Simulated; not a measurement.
# BeTe (F-43m): thermal expansion under pressure

How does compression alter the response of BeTe to heat?

Calculated with an electronic-structure code; DFT RPBE, scalar-relativistic, plane waves, PAW.

The database entry behind the starting cell differs from later determinations by our own check (an axis about 1.5 % short against later determinations), so it need not match the best structure at ambient conditions.

### Step 1. Set-up

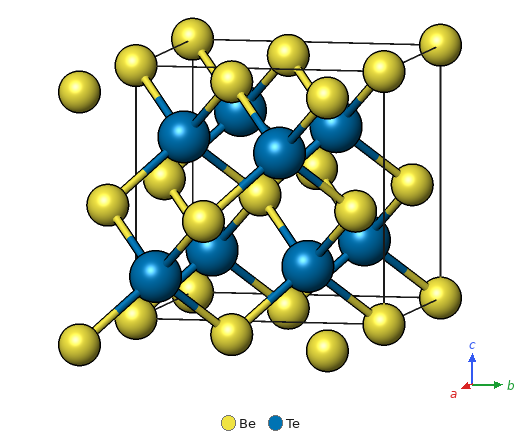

The cell as given, slightly off an axis (beryllium yellow, tellurium blue). 2×1×1 cells are drawn. This picture shows the conventional cell, with its axes. Bonds to atoms that aren't drawn are left out. Some periodic images of atoms are drawn too.

### Step 2. Probe on a coarse mesh

Before spending time, one coarse run tells the gap and the pressure of the starting cell.

input.yaml reads:

```yaml
crystal:
  lattice:
    - [0.0, 2.77, 2.77]
    - [2.77, 0.0, 2.77]
    - [2.77, 2.77, 0.0]
  atoms:
    - { symbol: Be, position: [0.0, 0.0, 0.0] }
    - { symbol: Te, position: [0.25, 0.25, 0.25] }
kpoints:
  mp_grid: { grid: [6, 6, 6] }
hamiltonian:
  xc: rpbe
scf:
  occupations: { method: gaussian, width: 0.1 }
output:
  forces: true
  stress: true
  eigenvalues: true
```

On the command line:

```console
dft run input.yaml --threads 4 --pin off --max-ram 8192MiB --backend cpu --events-out ev --progress --plain --runs-dir out
```

Numbers of over 12 decimals in the logs are rounded to 6 here.

The log of the run:

```text
Engine: dft, aarch64-unknown-linux-gnu
Pseudopotentials: kind: paw
Pseudopotential: Be, paw, valence charge 2, recommended cutoff 420 eV (normal), Be.paw
Pseudopotential: Te, paw, valence charge 16, recommended cutoff 420 eV (normal), Te.paw
Functional definition: RPBE
  parameter kappa = 0.804
  parameter beta = 0.066725
  exchange = rpbe_x(kappa = kappa, mu = beta*pi^2/3)
  correlation = pbe_c(beta = beta)
Crystal: 2 atoms, lattice volume = 42.508 Å³
Basis set: ecut = 420 eV, 869 PW (Γ), exchange–correlation on 54×54×54 points (8 copies of the dense FFT grid, shifted against one another)
Bands: 13, of which v1, the nominal top of the filled ones, is band 9 counted from 1 (8 counted from 0)
Symmetry: 24 space group operations
Space group: F-43m (ITA 216), of the structure as read, at distance tolerance 3.5e-5 Å
k-points: 16 of 216 (time reversal used)
Non-local potential: Be, projectors of the file, l = 0: 2, l = 1: 2, l = 2: 1
Non-local potential: Te, projectors of the file, l = 0: 2, l = 1: 2, l = 2: 2, l = 3: 2
PAW form: soft (Blöchl's): semilocal exchange-correlation on the pseudo side does not see the compensation charge
PAW frozen core: Be, regenerated for the run's functional, and the local potential with it (the file was generated under x = pbe(κ = 0.804, μ = 0.219515), c = pbe(β = 0.066725))
PAW frozen core: Te, regenerated for the run's functional, and the local potential with it (the file was generated under x = pbe(κ = 0.804, μ = 0.219515), c = pbe(β = 0.066725))
PAW one-centre angular grid: Be, 110 points (default); XC on 64 Gauss nodes
PAW one-centre angular grid: Te, 590 points (default); XC on 64 Gauss nodes
Initial density: superposition of atomic densities (neutral atoms: chi_scale 0, normalization atom), corrected by the library's trained network
Initial wavefunctions: pseudopotential atomic-orbital guess
Functional: x = rpbe, c = pbe(β = 0.066725)
SCF iter   1: F=—  HF=-7083.168267 eV  |F-HF|=—  |Δ(HF+E_count)|=         —  Δρ=1.69e-3  dr2=8.30e-4  ethr=1.77e-3  ⟨swp⟩=6.0  Hψ=1278  notcnv=0
preconditioner: auto → none  [insulator: Δε(μ)=1.940 eV  Ē_g=10.603 eV  σ=0.100 eV  W_gap=1.00  n_scr=14 (ndim 8)  ℏωp=16.1 eV  f_vac=0.007  D(μ)=0.00/eV (n_scr^D=0)  ε∞_Penn≈3.3]
SCF iter   2: F=—  HF=-7083.168327 eV  |F-HF|=—  |Δ(HF+E_count)|=   6.00e-5  Δρ=8.28e-4  dr2=2.98e-4  ethr=4.61e-6  ⟨swp⟩=2.2  Hψ=480  notcnv=0
SCF iter   3: F=—  HF=-7083.168330 eV  |F-HF|=—  |Δ(HF+E_count)|=   3.40e-6  Δρ=4.41e-4  dr2=4.86e-5  ethr=1.65e-6  ⟨swp⟩=2.8  Hψ=354  notcnv=0
SCF iter   4: F=—  HF=-7083.168444 eV  |F-HF|=—  |Δ(HF+E_count)|=   1.14e-4  Δρ=1.04e-4  dr2=6.82e-6  ethr=2.70e-7  ⟨swp⟩=3.0  Hψ=352  notcnv=0
SCF iter   5: F=—  HF=-7083.168442 eV  |F-HF|=—  |Δ(HF+E_count)|=   2.29e-6  Δρ=2.94e-5  dr2=5.30e-7  ethr=3.79e-8  ⟨swp⟩=3.0  Hψ=354  notcnv=0
SCF iter   6: F=-7083.168442 eV  HF=-7083.168442 eV  |F-HF|=3.06e-10  |Δ(HF+E_count)|=   1.55e-7  Δρ=2.22e-6  dr2=3.74e-9  ethr=5.56e-10  ⟨swp⟩=6.6  Hψ=1038  notcnv=0
SCF 1 converged in 6 iterations: F = -7083.168442 eV  dr2 = 3.74e-9
  greatest PAW one-centre occupation: 0.997 electrons in one spin orbital (limit 2), on the Te atom at site 1 (counted from 0), in its partial waves of l = 2
SCF converged after 6 iterations
Free energy (F): -7083.168442 eV
Harris-Foulkes:  -7083.168442 eV  (|F-HF|=3.06e-10)
Internal energy: -7083.168442 eV  (E = F + TS)
E sigma→0 (E₀):  -7083.168442 eV
Fermi energy:    9.161961 eV
--- Per-component energies (eV) ---
  E_band       = -256.696278
  E_kinetic    = 200.922146
  E_local      = -1326.168181  (includes V_loc(G=0)·N_el)
  E_nonlocal   = -306.042273
  E_hartree    = 840.684142
  E_xc         = -144.090130
  E_vxc        = -124.687575  (∫ρ·V_xc dr)
  E_paw        = -4732.512694  (= ΣΔE_a)
  E_vpaw       = -382.088767  (= ΣTr[D̂ρ^β])
  E_aug_tail   = -0.000209  (compensation charges beyond the density's cutoff)
  E_ewald      = -1615.915793
  E_core_change = -0.045450  (= ΣΔE_core)
  E_smearing   = -0.000000  (= −TS)
  E_closure    = -0.000000  (closes the sum)
  Σ components = -7083.168442   (vs F -7083.168442, Δ=0.00e0)
--- Forces (eV/Å), atoms counted from 1 ---
  atom   1  Be     0.00000000     0.00000000    -0.00000000
  atom   2  Te     0.00000000    -0.00000000    -0.00000000
  max |Σ_I F_I| component: 2.47e-16 eV/Å
--- Stress (GPa, compression-positive) ---
        6.029547      -0.000000      -0.000000
       -0.000000       6.029547       0.000000
       -0.000000       0.000000       6.029547
  P = ⅓ Tr σ = 6.0295 GPa (60.295 kbar)
--- Band table (eV; the first three rows and the last of 16) ---
  k-point 0: bands = [... 5 lower, -4.4272, 8.1871, 8.1871, 8.1871, 11.7950, 11.7950, 11.7950, 12.4771]
  k-point 1: bands = [... 5 lower, -4.1492, 6.1082, 7.7758, 7.7758, 11.8115, 12.3766, 12.3766, 14.3476]
  k-point 2: bands = [... 5 lower, -3.4449, 3.5100, 7.1980, 7.1980, 11.5583, 12.8467, 12.8467, 16.1688]
  k-point 15: bands = [... 5 lower, -2.3816, 3.1615, 4.5827, 4.8936, 11.9641, 12.5095, 15.7782, 16.0620]
```

Elapsed: 0.53 s, on 4 threads of Arm Neoverse V1, shared host; peak memory 0.29 GiB; 1.4 s of CPU time.

Numbers from this step:

```
pressure          : 6.030 GPa
gap on the k-mesh : 1.950 eV
volume per atom   : 21.25 Å³
```

The start is under 6.0 GPa at this level and looks like an insulator or semiconductor on this mesh.

### Step 3. Finding the static equilibrium

Phonons are second derivatives about a minimum, so cell and atoms are relaxed first, inside the symmetry of the start.

input.yaml, the sections that differ from step 2:

```yaml
kpoints:
  mp_grid: { grid: [8, 8, 8] }
scf:
  occupations: { method: gaussian, width: 0.02 }
output:
  forces: true
  stress: true
  eigenvalues: true
  write_density: true
  write_potential: true
  elf: true
  volumetric_format: npy
relax:
  adjacent_minimum: "off"
  f_tol: 0.005
  max_steps: 80
  cell: { stress_tol: 0.05 }
# crystal, hamiltonian: as in step 2
```

The log of the run:

```text
[...]
Crystal: 2 atoms, lattice volume = 42.508 Å³
Basis set: ecut = 420 eV, 869 PW (Γ), exchange–correlation on 54×54×54 points (8 copies of the dense FFT grid, shifted against one another)
Bands: 13, of which v1, the nominal top of the filled ones, is band 9 counted from 1 (8 counted from 0)
Symmetry: 24 space group operations
[...]
k-points: 29 of 512 (time reversal used)
[...]
SCF iter   1: F=—  HF=-7083.174434 eV  |F-HF|=—  |Δ(HF+E_count)|=         —  Δρ=1.67e-3  dr2=7.67e-4  ethr=1.77e-3  ⟨swp⟩=6.8  Hψ=2450  notcnv=0
[...]
SCF iter   6: F=-7083.174568 eV  HF=-7083.174568 eV  |F-HF|=2.61e-10  |Δ(HF+E_count)|=   2.19e-7  Δρ=2.26e-6  dr2=2.47e-9  ethr=5.56e-10  ⟨swp⟩=7.0  Hψ=2369  notcnv=0
SCF 1 converged in 6 iterations: F = -7083.174568 eV  dr2 = 2.47e-9
[...]
relax step   1: F+E_penalty+E_count = -7083.17456771 eV  Δ(F+E_penalty+E_count) = +0.000e0 eV  max|allowed force component| = 1.376e-16 eV/Å  Δτ_max = 0.0000 Å  P = +5.983 GPa  Ω = 42.508 Å³  (6 SCF iters, dr2 threshold 1.00e-7 eV, accepted)
Crystal: 2 atoms, lattice volume = 47.886 Å³
Basis set: ecut = 420 eV, 941 PW (Γ), exchange–correlation on 54×54×54 points (8 copies of the dense FFT grid, shifted against one another)
[...]
iter 1 solved again at ethr=3.21e-4 eV; its pass at ethr=3.10e-3 eV (dr2=5.78e-2 eV) is discarded
[...]
SCF iter   6: F=-7083.241368 eV  HF=-7083.241368 eV  |F-HF|=1.36e-8  |Δ(HF+E_count)|=   2.14e-6  Δρ=2.09e-6  dr2=1.46e-9  ethr=1.11e-9  ⟨swp⟩=11.6  Hψ=2910  notcnv=0
SCF 2 converged in 6 iterations: F = -7083.241368 eV  dr2 = 1.46e-9
relax step   2: F+E_penalty+E_count = -7083.24136826 eV  Δ(F+E_penalty+E_count) = -6.680e-2 eV  max|allowed force component| = 7.040e-17 eV/Å  Δτ_max = 0.0000 Å  P = -1.259 GPa  Ω = 47.886 Å³  energy of the carried Pulay correction = -8.168e-4 eV  (6 SCF iters, dr2 threshold 2.00e-7 eV, accepted)
Crystal: 2 atoms, lattice volume = 46.855 Å³
[...]
SCF iter   5: F=-7083.246190 eV  HF=-7083.246190 eV  |F-HF|=1.62e-8  |Δ(HF+E_count)|=   1.04e-6  Δρ=4.12e-6  dr2=4.57e-9  ethr=1.11e-9  ⟨swp⟩=10.9  Hψ=2795  notcnv=0
SCF 3 converged in 5 iterations: F = -7083.246190 eV  dr2 = 4.57e-9
relax step   3: F+E_penalty+E_count = -7083.24619042 eV  Δ(F+E_penalty+E_count) = -4.822e-3 eV  max|allowed force component| = 7.170e-17 eV/Å  Δτ_max = 0.0000 Å  P = -0.174 GPa  Ω = 46.855 Å³  energy of the carried Pulay correction = -6.679e-4 eV  (5 SCF iters, dr2 threshold 2.00e-7 eV, accepted)
[...]
relax step   4: F+E_penalty+E_count = -7083.24629888 eV  Δ(F+E_penalty+E_count) = -1.085e-4 eV  max|allowed force component| = 5.956e-17 eV/Å  Δτ_max = 0.0000 Å  P = +0.007 GPa  Ω = 46.694 Å³  energy of the carried Pulay correction = -6.443e-4 eV  (4 SCF iters, dr2 threshold 7.58e-8 eV, accepted)
Basis set: ecut = 420 eV, 941 PW (Γ), exchange–correlation on 60×60×60 points (8 copies of the dense FFT grid, shifted against one another)
[...]
SCF iter   6: F=-7083.247006 eV  HF=-7083.247006 eV  |F-HF|=1.27e-10  |Δ(HF+E_count)|=  5.75e-10  Δρ=1.54e-7  dr2=1.35e-11  ethr=1.00e-12  ⟨swp⟩=7.4  Hψ=1775  notcnv=0
SCF 5 converged in 6 iterations: F = -7083.247006 eV  dr2 = 1.35e-11
relax step   5: F+E_penalty+E_count = -7083.24700609 eV  Δ(F+E_penalty+E_count) = -7.072e-4 eV  max|allowed force component| = 5.378e-17 eV/Å  Δτ_max = 0.0000 Å  P = +0.012 GPa  Ω = 46.694 Å³  stress off target by 1.20e-2 GPa  SCF on the basis re-selected at this cell (its energy is not comparable with the rows above)  (6 SCF iters)
basis re-selected at this cell: Δ(F+E_penalty+E_count) = -7.072e-4 eV, ΔP = +0.005 GPa vs the last step (what re-selecting the basis moved, of the pressure what is left beyond the Pulay correction that the steps carried, after the strain that the cell walked since its last selection, with what the two solves' SCF thresholds leave and, on support functions, any second-order correction that the steps lacked; it is no measure of the basis error at this ecutwfc). The dense FFT grid was sized anew with the basis: this SCF ran on 30×30×30 points, the steps before it on 27×27×27, so part of this shift can come from that change (see relax.cell in the input reference). [rest of the remark cut]
SCF converged after 6 iterations
Free energy (F): -7083.247006 eV
[...]
Internal energy: -7083.247006 eV  (E = F + TS)
E sigma→0 (E₀):  -7083.247006 eV
Fermi energy:    8.011331 eV
[...]
--- Stress (GPa, compression-positive) ---
        0.011980      -0.000000       0.000000
       -0.000000       0.011980       0.000000
        0.000000       0.000000       0.011980
  P = ⅓ Tr σ = 0.0120 GPa (0.120 kbar)
--- Band table (eV; the first three rows and the last of 29) ---
  k-point 0: bands = [... 5 lower, -5.0733, 6.9150, 6.9150, 6.9150, 10.5169, 10.6032, 10.6032, 10.6032]
  k-point 1: bands = [... 5 lower, -4.9353, 5.6688, 6.6999, 6.6999, 10.4348, 10.9256, 10.9256, 11.8509]
  k-point 2: bands = [... 5 lower, -4.5569, 3.7656, 6.2916, 6.2916, 10.1933, 11.4404, 11.4404, 13.8053]
  k-point 28: bands = [... 5 lower, -3.3604, 2.5173, 3.4815, 3.9453, 12.2859, 12.4536, 12.6016, 12.9474]
--- Relaxed structure (4 steps of the walk, 4 accepted, 1 SCFs on fresh bases) ---
  F+E_penalty+E_count = -7083.24700609 eV   max|allowed force component| = 5.378e-17 eV/Å   (the final SCF, on the basis selected at the relaxed cell)
  cell:  # Å, volume = 46.6942 Å³
    - [0, 2.858102, 2.858102]
    - [2.858102, 0, 2.858102]
    - [2.858102, 2.858102, 0]
  atoms:
    - { symbol: Be, position: [0, 0, 0] }
    - { symbol: Te, position: [0.25, 0.25, 0.25] }
```

Elapsed: 3.5 s, on 4 threads; peak memory 0.35 GiB; 12 s of CPU time.

The steps of the relaxation:

```tsv
step	energy less that of the first step (eV)	largest force component (eV/Å)	pressure (GPa)	volume (Å³)
1	0.0000	0.0000	5.98	42.51
2	-0.0668	0.0000	-1.26	47.89
3	-0.0716	0.0000	-0.17	46.86
4	-0.0717	0.0000	0.01	46.69
5*	-0.0724	0.0000	0.01	46.69
```

Relaxation steps marked * repeat the geometry before them on a plane-wave basis chosen anew for their cell, so energy and pressure can jump there.

Forces are held to the 24 operations that the run works with; a distortion that breaks them can't arise in this run.

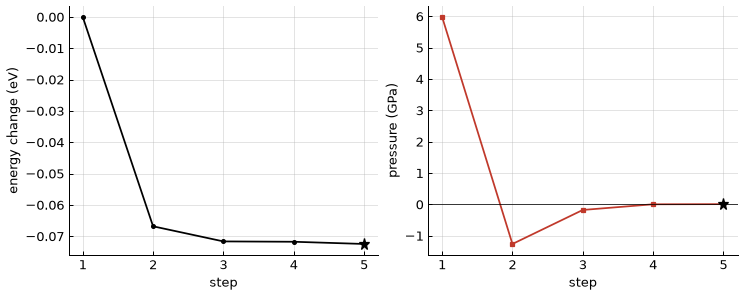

Energy and pressure along the relaxation. Stars mark steps on a basis chosen anew.

```tsv
conventional cell, symmetrised	before	after	change
a (Å)	5.540	5.716	+3.2 %
b (Å)	5.540	5.716	+3.2 %
c (Å)	5.540	5.716	+3.2 %
volume (Å³/atom)	21.25	23.35	+9.8 %
```

Final coordinates:

```xyz
2
Lattice="0.0000 2.8581 2.8581 2.8581 0.0000 2.8581 2.8581 2.8581 0.0000" Properties=species:S:1:pos:R:3 pbc="T T T"
Be    0.0000    0.0000    0.0000
Te    1.4291    1.4291    1.4291
```

Numbers from this step:

| Item | Value |
| --- | --- |
| pressure | 0.01198 GPa |
| gap on the k-mesh | 2.193 eV |
| volume per atom | 23.35 Å³ |

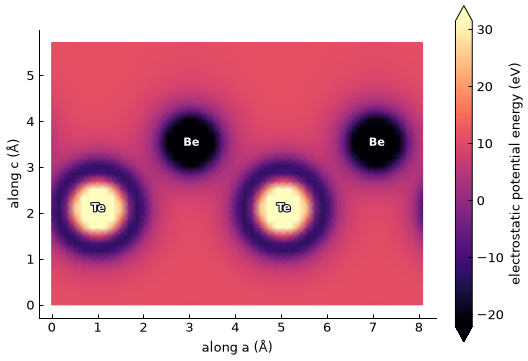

Electrostatic potential energy in the ac plane of a cell with a along [110], b along [-110] and c along [001] of the cube at fractional y = 0.000, with atoms of Be and Te within 0.2 Å of it. With pseudopotentials it is smooth inside the atoms' cores, unlike the true potential. The map starts off the cell's origin, so that atoms lie inside it.

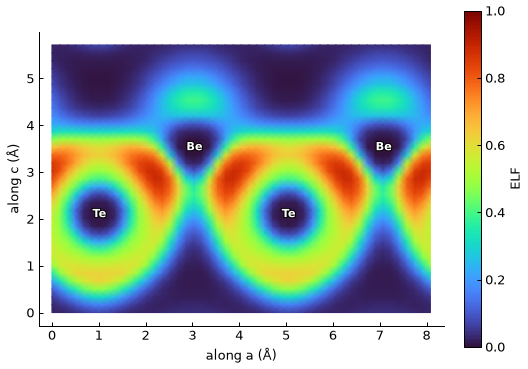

ELF in the ac plane of a cell with a along [110], b along [-110] and c along [001] of the cube at fractional y = 0.000, with atoms of Be and Te within 0.2 Å of it. It is the smooth field of the valence electrons, not physical close to the nuclei. The map starts off the cell's origin, so that atoms lie inside it.

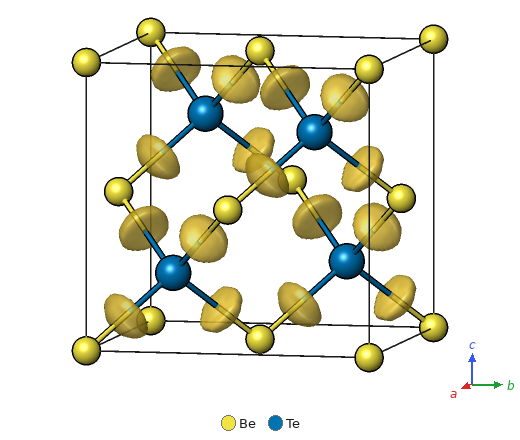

Surface of ELF = 0.8. Bonds to atoms that aren't drawn are left out.

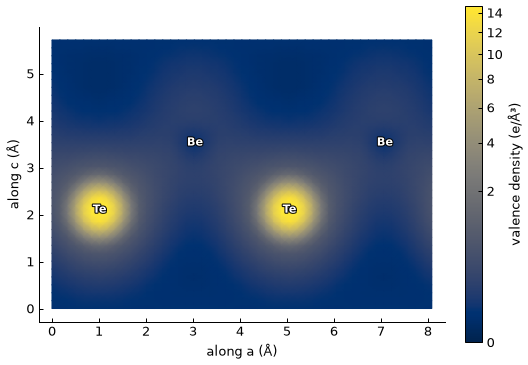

Valence density in the ac plane of a cell with a along [110], b along [-110] and c along [001] of the cube at fractional y = 0.000, with atoms of Be and Te within 0.2 Å of it. It is the smooth field of the valence electrons, not physical close to the nuclei. The map starts off the cell's origin, so that atoms lie inside it. The colour scale is stretched toward low values.

The relaxation ends with a pressure of 0.01 GPa.

[end of part 1 of 4]

[Logs are printed without paths, hosts, clocks, repeated set-up lines and the standing remarks that a program may print on its own settings, such as how far it seeks lower states.]

[Hosts, paths, dates, database ids (printed as entryN), source tags and the programs' standing remarks are cut or masked in the printed files.]

[A step with changed settings may run another functional than the one named; its input shows which.]
